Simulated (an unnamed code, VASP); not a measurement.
**BiPbIO2: VASP beside the unnamed code**

One calculation is typed for both programs; each brings its own data sets. How far apart do they land? Other levels of theory on this material are compared in a session of their own. Valence electrons are named where the data sets of a main pair hold unlike numbers.

Program: the unnamed code. Level of theory: plane waves, with VASP 6.6.1 beside it; band structure at BLYP. Results are calculated unless marked as measured.

## 1. The structure

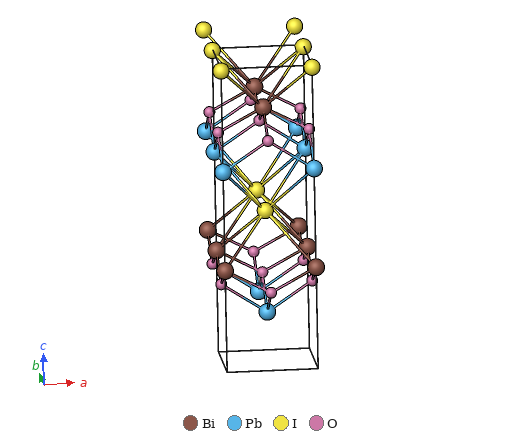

Start, viewed slightly off an axis; bismuth brown, lead blue, iodine yellow, oxygen pink. 1×2×1 cells are drawn. This picture shows the conventional cell, with its axes. Some periodic images of atoms are drawn too.

## 2. VASP: band structure, BLYP

The same path points are solved in both programs, so levels can be compared one by one.

Lines of VASP's logs that name or quote its potential files are left out.

Contents of INCAR:

```
SYSTEM = BiPbIO2
PREC = Accurate
ENCUT = 520
EDIFF = 1E-06
NELM = 100
ISMEAR = 0
SIGMA = 0.02
LREAL = .FALSE.
ALGO = Normal
GGA = B5
ALDAX = 1
AGGAX = 1
AGGAC = 1
ALDAC = 0
NBANDS = 39
LORBIT = 11
LWAVE = .FALSE.
LCHARG = .FALSE.
KPAR = 8
```

Contents of POSCAR:

```
BiPbIO2
1.0
   -2.0367310000      2.0367310000      6.9416400000
    2.0367310000     -2.0367310000      6.9416400000
    2.0367310000      2.0367310000     -6.9416400000
Bi Pb I O
1 1 1 2
Direct
    0.3342220000      0.3342220000      0.0000000000
    0.6595680000      0.6595680000      0.0000000000
    0.9933470000      0.9933470000      0.0000000000
    0.7564310000      0.2564310000      0.5000000000
    0.2564310000      0.7564310000      0.5000000000
```

Contents of KPOINTS:

```
Automatic mesh
0
Gamma
5 5 5
0 0 0
```

Contents of KPOINTS_OPT:

```
Line mode
16
Line-mode
Reciprocal
  0.00000000   0.00000000   0.00000000 GAMMA
 -0.50000000   0.50000000   0.00000000 X

 -0.50000000   0.50000000   0.00000000 X
 -0.50000000   0.50000000  -0.04304405 Y

 -0.50000000   0.50000000  -0.04304405 Y
 -0.27152203   0.27152203  -0.27152203 S

 -0.27152203   0.27152203  -0.27152203 S
  0.00000000   0.00000000   0.00000000 GAMMA

  0.00000000   0.00000000   0.00000000 GAMMA
  0.50000000   0.50000000  -0.50000000 Z

  0.50000000   0.50000000  -0.50000000 Z
  0.27152203   0.72847797  -0.72847797 S1

  0.27152203   0.72847797  -0.72847797 S1
  0.00000000   0.50000000  -0.50000000 N

  0.00000000   0.50000000  -0.50000000 N
 -0.25000000   0.75000000  -0.25000000 P

 -0.25000000   0.75000000  -0.25000000 P
  0.04304405   0.95695595  -0.50000000 Y1

  0.04304405   0.95695595  -0.50000000 Y1
  0.50000000   0.50000000  -0.50000000 Z

 -0.50000000   0.50000000   0.00000000 X
 -0.25000000   0.75000000  -0.25000000 P
```

PAW data sets: Bi_d, Pb_d, I and O (PBE family, release 64).

The run is started by

```
$ mpirun -np 8 vasp_std
```

Numbers of over 12 decimals in the logs are rounded to 6 here.

What it wrote:

```text
[banner, memory and clock lines left out]
running    8 mpi-ranks, on    1 nodes
 distrk:  each k-point on    1 cores,    8 groups
 distr:  one band on    1 cores,    1 groups

 POSCAR found type information on POSCAR BiPbI O
 POSCAR found :  4 types and       5 ions
|                                                                             |
|           W    W    AA    RRRRR   N    N  II  N    N   GGGG   !!!           |
|           W    W   A  A   R    R  NN   N  II  NN   N  G    G  !!!           |
|           W    W  A    A  R    R  N N  N  II  N N  N  G       !!!           |
|           W WW W  AAAAAA  RRRRR   N  N N  II  N  N N  G  GGG   !            |
|           WW  WW  A    A  R   R   N   NN  II  N   NN  G    G                |
|           W    W  A    A  R    R  N    N  II  N    N   GGGG   !!!           |
|                                                                             |
|     For optimal performance we recommend to set                             |
|       NCORE = 2 up to number-of-cores-per-socket                            |
|     NCORE specifies how many cores store one orbital (NPAR=cpu/NCORE).      |
|     This setting can greatly improve the performance of VASP for DFT.       |
|     The default, NCORE=1 might be grossly inefficient on modern             |
|     multi-core architectures or massively parallel machines. Do your        |
|     Unfortunately you need to use the default for GW and RPA                |
|     calculations (for HF NCORE is supported but not extensively tested      |
|     yet).                                                                   |
|                                                                             |

|                                                                             |
|               ----> ADVICE to this user running VASP <----                  |
|                                                                             |
|     You enforced a specific xc type in the INCAR file but a different       |
|     [... a line on the potential file left out ...]
|     I HOPE YOU KNOW WHAT YOU ARE DOING!                                     |
|                                                                             |

 LDA part: xc-table for (Slater(with rela. corr.)+VWN5), standard interpolation
 POSCAR, INCAR and KPOINTS ok, starting setup
 FFT: planning ... GRIDC
 FFT: planning ... GRID_SOFT
 FFT: planning ... GRID
 WAVECAR not read
 entering main loop
       N       E                     dE             d eps       ncg     rms          rms(c)
DAV:   1     0.550642803706E+03    0.55064E+03   -0.22140E+04  1404   0.135E+03
DAV:   2     0.492622154402E+02   -0.50138E+03   -0.46184E+03  1419   0.398E+02
DAV:   3    -0.239995702237E+02   -0.73262E+02   -0.70528E+02  1724   0.160E+02
DAV:   4    -0.276758355248E+02   -0.36763E+01   -0.36570E+01  1664   0.378E+01
DAV:   5    -0.278355699336E+02   -0.15973E+00   -0.15971E+00  1995   0.823E+00    0.137E+01
DAV:   6    -0.225566938719E+02    0.52789E+01   -0.15033E+01  2248   0.454E+01    0.613E+00
DAV:   7    -0.223509999684E+02    0.20569E+00   -0.31135E+00  1789   0.105E+01    0.284E+00
DAV:   8    -0.223399536249E+02    0.11046E-01   -0.61510E-01  1637   0.371E+00    0.118E+00
DAV:   9    -0.223326713130E+02    0.72823E-02   -0.28887E-02  2042   0.156E+00    0.415E-01
DAV:  10    -0.223342079048E+02   -0.15366E-02   -0.94867E-03  1908   0.877E-01    0.179E-01
DAV:  11    -0.223339455612E+02    0.26234E-03   -0.12287E-03  2129   0.282E-01    0.399E-02
DAV:  12    -0.223339976172E+02   -0.52056E-04   -0.35132E-04  1766   0.106E-01    0.271E-02
DAV:  13    -0.223339965085E+02    0.11087E-05   -0.25941E-05  2163   0.302E-02    0.926E-03
DAV:  14    -0.223339966059E+02   -0.97398E-07   -0.13398E-06  1300   0.848E-03
   1 F= -.22333997E+02 E0= -.22333997E+02  d E =-.201555E-20
 Start KPOINTS_OPT (optional k-point list driver)
k-point batch [1-18\176]
       N       E                     dE             ncg
DAV:   1     0.487046272451E+04   -0.13214E+05     1418
DAV:   2    -0.388181379541E+04   -0.87523E+04     1434
DAV:   3    -0.513455022414E+04   -0.12527E+04     1708
DAV:   4    -0.519779855959E+04   -0.63248E+02     1672
DAV:   5    -0.520046833126E+04   -0.26698E+01     2083
DAV:   6    -0.520052765912E+04   -0.59328E-01     1840
DAV:   7    -0.520052923749E+04   -0.15784E-02     2075
DAV:   8    -0.520052926865E+04   -0.31159E-04     1840
DAV:   9    -0.520052926929E+04   -0.63467E-06     1114
[...]
k-point batch [163-176\176]
       N       E                     dE             ncg
DAV:   1     0.771722821777E+04   -0.19963E+05     1092
DAV:   2     0.103601132696E+04   -0.66812E+04     1116
DAV:   3     0.867096329043E+02   -0.94930E+03     1356
DAV:   4     0.408849484030E+02   -0.45825E+02     1281
DAV:   5     0.388744364663E+02   -0.20105E+01     1656
DAV:   6     0.388230903011E+02   -0.51346E-01     1425
DAV:   7     0.388221521625E+02   -0.93814E-03     1640
DAV:   8     0.388221235170E+02   -0.28645E-04     1386
DAV:   9     0.388221230003E+02   -0.51666E-06      912
```

From OUTCAR (step 2):

```text
ion  position               nearest neighbor table
   1  0.334  0.334  0.000-   4 2.31   5 2.31   5 2.31   4 2.31   3 3.63   3 3.63   3 3.63   3 3.63
                             2 3.77   2 3.77   2 3.77   2 3.77
   2  0.660  0.660  0.000-   4 2.44   5 2.44   5 2.44   4 2.44   3 3.69   3 3.69   3 3.69   3 3.69
                             1 3.77   1 3.77   1 3.77   1 3.77
   3  0.993  0.993  0.000-   1 3.63   1 3.63   1 3.63   1 3.63   2 3.69   2 3.69   2 3.69   2 3.69

  LATTYP: Found a body centered tetragonal cell.
 ALAT       =     4.0734620000
 C/A-ratio  =     3.4082262213

 Subroutine GETGRP returns: Found  8 space group operations
 (whereof  8 operations were pure point group operations)

The static configuration has the point symmetry C_4v.

 Found     18 irreducible k-points:

   k-points           NKPTS =     18   k-points in BZ     NKDIM =     18   number of bands    NBANDS=     39

   dimension x,y,z NGX =    56 NGY =   56 NGZ =   56
   dimension x,y,z NGXF=   112 NGYF=  112 NGZF=  112

   ENCUT  =  520.0 eV  38.22 Ry    6.18 a.u.  13.97 13.97 13.97*2*pi/ulx,y,z

   NELECT =      48.0000    total number of electrons

 k-points in reciprocal lattice and weights: Automatic mesh
   0.00000000  0.00000000  0.00000000       0.008
   0.20000000  0.00000000  0.00000000       0.064
   0.40000000  0.00000000  0.00000000       0.064
   0.20000000  0.20000000  0.00000000       0.064
   0.40000000  0.20000000 -0.00000000       0.128
  -0.40000000  0.20000000  0.00000000       0.128
  -0.20000000  0.20000000  0.00000000       0.032
   0.40000000  0.40000000 -0.00000000       0.064
  -0.40000000  0.40000000  0.00000000       0.032
[...]
-0.40000000  0.40000000  0.40000000       0.032
  -0.40000000 -0.40000000  0.40000000       0.016

 average (electrostatic) potential at core
       1-105.8915       2 -91.2826       3 -89.6153       4 -69.1654       5 -69.1654

 E-fermi :   5.1744

 k-point     1 :       0.0000    0.0000    0.0000
  band No.  band energies     occupation
    ...
     20       3.5843      2.00000
     21       3.5867      2.00000
     22       4.6090      2.00000
     23       4.6090      2.00000
     24       4.6308      2.00000
     25       6.9212      0.00000
     26       9.5981      0.00000
     27      10.2418      0.00000
     28      10.2418      0.00000
     29      11.1676      0.00000
    ...

 k-point     2 :       0.2000    0.0000    0.0000
  band No.  band energies     occupation
    ...
     20       3.3614      2.00000
     21       3.8053      2.00000
     22       4.2978      2.00000
     23       4.7519      2.00000
     24       4.8162      2.00000
     25       7.7926      0.00000
     26       9.1574      0.00000
     27       9.7627      0.00000
     28      10.1075      0.00000
     29      10.9324      0.00000
    ...

 k-point     3 :       0.4000    0.0000    0.0000
  band No.  band energies     occupation
    ...
     20       2.8677      2.00000
     21       3.8152      2.00000
     22       4.1692      2.00000
     23       4.8551      2.00000
     24       5.0094      2.00000
     25       8.6480      0.00000
     26       9.0516      0.00000
     27      10.0495      0.00000
     28      10.1298      0.00000
     29      10.7582      0.00000
    ...

  Total        2.7719608      2.7719608      2.7021118      0.0000000      0.0000000      0.0000000
  in kB       38.5574449     38.5574449     37.5858584      0.0000000      0.0000000      0.0000000
  external PRESSURE =      38.2335827 kB  Pullay stress =       0.0000000 kB

  energy-cutoff  :      520.00
  volume of cell :      115.18
      direct lattice vectors                 reciprocal lattice vectors
    -2.036731000  2.036731000  6.941640000     0.000000000  0.245491427  0.072029088
     2.036731000 -2.036731000  6.941640000     0.245491427  0.000000000  0.072029088
     2.036731000  2.036731000 -6.941640000     0.245491427  0.245491427  0.000000000

 POSITION                                       TOTAL-FORCE (eV/Angst)
 -----------------------------------------------------------------------------------
      0.00000      0.00000      4.64010        -0.000000     -0.000000      0.124148
      0.00000      0.00000      9.15697         0.000000      0.000000     -0.087275
      0.00000      0.00000     13.79091         0.000000      0.000000     -0.004408
     -0.00000      2.03673      3.56010        -0.000000     -0.000000     -0.016233
      2.03673     -0.00000      3.56010        -0.000000     -0.000000     -0.016233
 -----------------------------------------------------------------------------------
    total drift:                               -0.000000     -0.000000      0.000196

  FREE ENERGIE OF THE ION-ELECTRON SYSTEM (eV)
  ---------------------------------------------------
  free  energy   TOTEN  =       -22.3339966059 eV

  energy  without entropy=      -22.3339966059  energy(sigma->0) =      -22.33399661

 total charge
# of ion       s       p       d       tot
------------------------------------------
    1        1.622   0.895  10.010  12.526
    2        1.472   0.478   9.867  11.816
    3        1.525   2.825   0.009   4.359
    4        1.569   3.397   0.000   4.966
    5        1.569   3.397   0.000   4.966
--------------------------------------------------
tot          7.755  10.992  19.886  38.632

[... 3 further parts left out ...]
```

Spin-orbit coupling is off here; with elements this heavy it splits and shifts levels by tenths of an eV or more. The PAW data sets were made with PBE, which is usual practice but a small mismatch for other functionals. At this level the cell is under a pressure of 3.8 GPa, so at these settings it is away from equilibrium.

(Continued in part 2 of 2.)

[Lines on the potential files, build, host, timing and source positions are cut from VASP's logs without a mark.]

[Logs are printed without paths, hosts, clocks, repeated set-up lines and the standing remarks that a program may print on its own settings, such as how far it seeks lower states.]

[Hosts, paths, dates, database ids (printed as entryN), source tags and the programs' standing remarks are cut or masked in the printed files.]
